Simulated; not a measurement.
## Run report: Al$_{2}$Ru, single-point calculation

System: Al$_{2}$Ru (3 atoms in the cell).
Method: DFT, r2SCAN, plane waves, PAW, no spin polarisation.

The structure derives from a Materials Project entry.

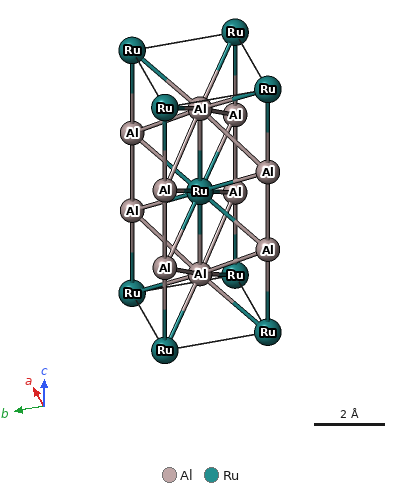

Fig. 1: The structure as given in the input (ball-and-stick view of the cell 2 times as large as that of the calculation, set on its symmetry axes, seen at an oblique angle).

## The input
```yaml
crystal:
  lattice:
    - [-1.5458005794, 1.5458005794, 4.1762787248]
    - [1.5458005794, -1.5458005794, 4.1762787248]
    - [1.5458005794, 1.5458005794, -4.1762787248]
  atoms:
    - { symbol: Al, position: [0.6597217824, 0.6597217824, 0.0] }
    - { symbol: Al, position: [0.3402782176, 0.3402782176, 0.0] }
    - { symbol: Ru, position: [0.0, 0.0, 0.0] }
basis:
  ecutwfc: 500
kpoints:
  mp_grid: { grid: [18, 18, 18] }
hamiltonian:
  xc: r2scan
scf:
  occupations: { method: gaussian, width: 0.1 }
  mixing: { algorithm: msr1, beta: 0.7, ndim: 16 }
output:
  forces: true
  eigenvalues: true
  stress: true
```

Command:
```bash
dft run input.yaml --threads 1 --pin off --max-ram 2560MiB --backend cpu --events-out ev --progress --plain --runs-dir out
```

## What the program printed
```
basis.fft_grid_basis auto: the FFT boxes are laid along the combinations [[1, 0, 1], [0, 1, 1], [0, 0, 1]] of the cell's own vectors, 3.092, 3.092 and 4.714 Å long. The dense box has 24×24×36 points. Along the cell's own vectors, as sized, it would have 36×36×36, 2.25 times as many. Of the 16 symmetry operations that the crystal satisfies within crystal.symmetry.tolerance (time reversal apart; of a slab, those that keep its plane) the dense box along the cell's own vectors carries 16, and the one as laid loses 12 of those. basis.fft_grid_basis: typed keeps the cell's own vectors: state it where this run's energies or levels are differenced outside the engine with another run's, or held beside a run that keeps those vectors.
Engine: dft, x86_64-unknown-linux-gnu
Pseudopotentials: kind: paw
Pseudopotential: Al, paw, valence charge 3, recommended cutoff 500 eV (meta_gga), Al.paw
Pseudopotential: Ru, paw, valence charge 16, recommended cutoff 500 eV (meta_gga), Ru.paw
Functional definition: r2SCAN
  parameter k0 = 0.174
  parameter k1 = 0.065
  parameter a1 = 4.9479
  exchange = r2scan_x(k0 = k0, k1 = k1, a1 = a1)
  correlation = r2scan_c
Crystal: 3 atoms, lattice volume = 39.917 Å³
Basis set: ecut = 500 eV, 1027 PW (Γ), FFT grids on a1+a3, a2+a3, a3, exchange–correlation on 96×96×144 points (64 copies of the dense FFT grid, shifted against one another)
Bands: 15, of which v1, the nominal top of the filled ones, is band 11 counted from 1 (10 counted from 0)
Symmetry: 16 space group operations
Space group: I4/mmm (ITA 139), of the structure as read, at distance tolerance 3.4e-5 Å
k-points: 480 of 5832
Non-local potential: Al, projectors of the file, l = 0: 2, l = 1: 2, l = 2: 1
Non-local potential: Ru, projectors of the file, l = 0: 3, l = 1: 2, l = 2: 2, l = 3: 1
PAW form: soft (Blöchl's): semilocal exchange-correlation on the pseudo side does not see the compensation charge
PAW frozen core: Al, regenerated for the run's functional (the file was generated under x = pbe(κ = 0.804, μ = 0.2195149727645171), c = pbe(β = 0.06672455060314922))
PAW frozen core: Ru, regenerated for the run's functional (the file was generated under x = pbe(κ = 0.804, μ = 0.2195149727645171), c = pbe(β = 0.06672455060314922))
PAW one-centre angular grid: Al, 302 points (default); XC on 160 Gauss nodes
PAW one-centre angular grid: Ru, 590 points (default); XC on 160 Gauss nodes
Initial density: superposition of atomic densities (neutral atoms: chi_scale 0, normalization atom), corrected by the library's trained network
Initial wavefunctions: pseudopotential atomic-orbital guess
Functional: x = r2scan, c = r2scan; τ floored in thin density (d = 2e-4 eV/Å³)
SCF iter   1: F=—  HF=-6973.728573 eV  |F-HF|=—  |Δ(HF+E_count)|=         —  Δρ=8.91e-3  dr2=1.71e-2  dr2_τ=3.90e-2  ethr=1.77e-3  ⟨swp⟩=5.2  Hψ=39678  notcnv=0
preconditioner: auto → none  [insulator: Δε(μ)=0.110 eV  Ē_g=7.998 eV  σ=0.100 eV  W_gap=0.55  n_scr=10 (ndim 16)  ℏωp=22.0 eV  f_vac=0.000  D(μ)=0.07/eV (n_scr^D=0)  ε∞_Penn≈8.6]
SCF iter   2: F=—  HF=-6973.753419 eV  |F-HF|=—  |Δ(HF+E_count)|=   2.48e-2  Δρ=4.44e-3  dr2=1.18e-2  dr2_τ=9.59e-4  ethr=7.78e-5  ⟨swp⟩=2.0  Hψ=18147  notcnv=0
SCF iter   3: F=—  HF=-6973.756379 eV  |F-HF|=—  |Δ(HF+E_count)|=   2.96e-3  Δρ=6.59e-3  dr2=2.83e-2  dr2_τ=1.86e-3  ethr=5.36e-5  ⟨swp⟩=2.7  Hψ=13844  notcnv=0  recentre
SCF iter   4: F=—  HF=-6973.751512 eV  |F-HF|=—  |Δ(HF+E_count)|=   4.87e-3  Δρ=7.42e-4  dr2=7.49e-5  dr2_τ=7.78e-6  ethr=5.36e-5  ⟨swp⟩=2.3  Hψ=10665  notcnv=0
SCF iter   5: F=—  HF=-6973.751523 eV  |F-HF|=—  |Δ(HF+E_count)|=   1.11e-5  Δρ=1.10e-4  dr2=1.62e-6  dr2_τ=1.77e-7  ethr=3.41e-7  ⟨swp⟩=2.6  Hψ=13444  notcnv=0
SCF iter   6: F=-6973.751524 eV  HF=-6973.751524 eV  |F-HF|=1.03e-8  |Δ(HF+E_count)|=   1.04e-6  Δρ=1.46e-5  dr2=3.63e-8  dr2_τ=5.25e-9  ethr=4.55e-10  ⟨swp⟩=3.8  Hψ=38072  notcnv=0
SCF 1 converged in 6 iterations: F = -6973.751524 eV  dr2 = 3.63e-8
  greatest PAW one-centre occupation: 0.997 electrons in one spin orbital (limit 2), on the Ru atom at site 2 (counted from 0), in its partial waves of l = 1
SCF converged after 6 iterations
Free energy (F): -6973.751524 eV
Harris-Foulkes:  -6973.751524 eV  (|F-HF|=1.03e-8)
Internal energy: -6973.751073 eV  (E = F + TS)
E sigma→0 (E₀):  -6973.751299 eV
Entropy (-TS):   -0.000451 eV (-0.150 meV/atom)
Fermi energy:    14.621923 eV
--- Per-component energies (eV) ---
  E_band       = -151.790272
  E_kinetic    = 568.883167
  E_local      = -2114.705725  (includes V_loc(G=0)·N_el)
  E_nonlocal   = 362.709474
  E_hartree    = 790.498848
  E_xc         = -261.549301
  E_vxc        = -335.088376  (∫ρ·V_xc dr)
  E_paw        = -4426.201953  (= ΣΔE_a)
  E_vpaw       = -236.418777  (= ΣTr[D̂ρ^β])
  E_aug_tail   = 0.000086  (compensation charges beyond the density's cutoff)
  E_vtau       = 21.837149  (kinetic-family band-sum trace: ∫τ·v_τ [+ j·A + Jᵃ·Aᵃ] dr)
  E_ewald      = -1892.954497
  E_core_change = -0.431172  (= ΣΔE_core)
  E_smearing   = -0.000451  (= −TS)
  E_closure    = -0.000000  (closes the sum)
  Σ components = -6973.751524   (vs F -6973.751524, Δ=0.00e0)
--- Forces (eV/Å), atoms counted from 1 ---
  atom   1  Al    -0.00000000     0.00000000    -0.00159692
  atom   2  Al     0.00000000     0.00000000     0.00159692
  atom   3  Ru    -0.00000000     0.00000000     0.00000000
  max |Σ_I F_I| component: 2.78e-17 eV/Å
--- Stress (GPa, compression-positive) ---
        5.940003       0.000000       0.000000
        0.000000       5.940003       0.000000
       -0.000000      -0.000000       6.010971
  P = ⅓ Tr σ = 5.9637 GPa (59.637 kbar)
--- Band table (eV; the first three rows and the last of 480) ---
  k-point 0: bands = ["-60.2500", "-29.4878", "-29.4878", "-29.4238", "2.8272", "8.6816", "10.5130", "12.3482", "12.3482", "12.5311", "13.4358", "17.2668", "19.2704", "21.2050", "21.2050"]
  k-point 1: bands = ["-60.2493", "-29.4925", "-29.4921", "-29.4228", "2.9369", "8.7781", "10.5610", "11.8395", "12.1949", "13.1147", "13.2941", "17.2406", "18.9296", "20.7065", "21.0310"]
  k-point 2: bands = ["-60.2473", "-29.5059", "-29.5045", "-29.4199", "3.2622", "9.0549", "10.7059", "11.3534", "11.7835", "12.8906", "13.7988", "17.1842", "18.3907", "19.7424", "20.6761"]
  k-point 479: bands = ["-60.2499", "-29.4879", "-29.4879", "-29.4271", "4.7959", "5.5410", "10.3180", "11.7231", "12.8149", "12.8149", "13.4637", "18.0300", "18.0300", "21.1060", "21.6624"]
```

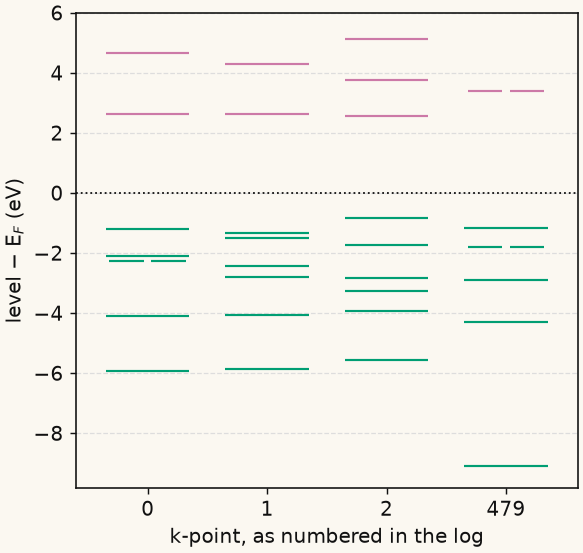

Fig. 2: Kohn–Sham levels near the Fermi level (dotted) at the few k-points that the log prints; levels within 0.02 eV of each other stand side by side. The system is metallic on the full mesh.

## Results in brief

| quantity | value |
| --- | --- |
| outcome | converged |
| space group (tolerance 0.01 Å) | I4/mmm (139) |
| electrons treated | 22 |
| free energy | −6973.7515 eV |
| Fermi energy | 14.622 eV |
| gap on the k-point mesh | none (metallic) |
| pressure | 5.96 GPa |
| largest force (length of the vector) | 0.002 eV/Å |
| hardware | 1 thread of Intel Xeon (Granite Rapids), 192 GiB of memory available, shared host |
| wall time | 16 s |
| peak memory | 0.67 GiB |

## Remarks

Settings chosen away from the usual ones: scf.mixing.algorithm set to msr1; scf.mixing.beta set to 0.7; scf.mixing.ndim set to 16. The cell is under a pressure of 6.0 GPa at this level, so it is not at its equilibrium volume.
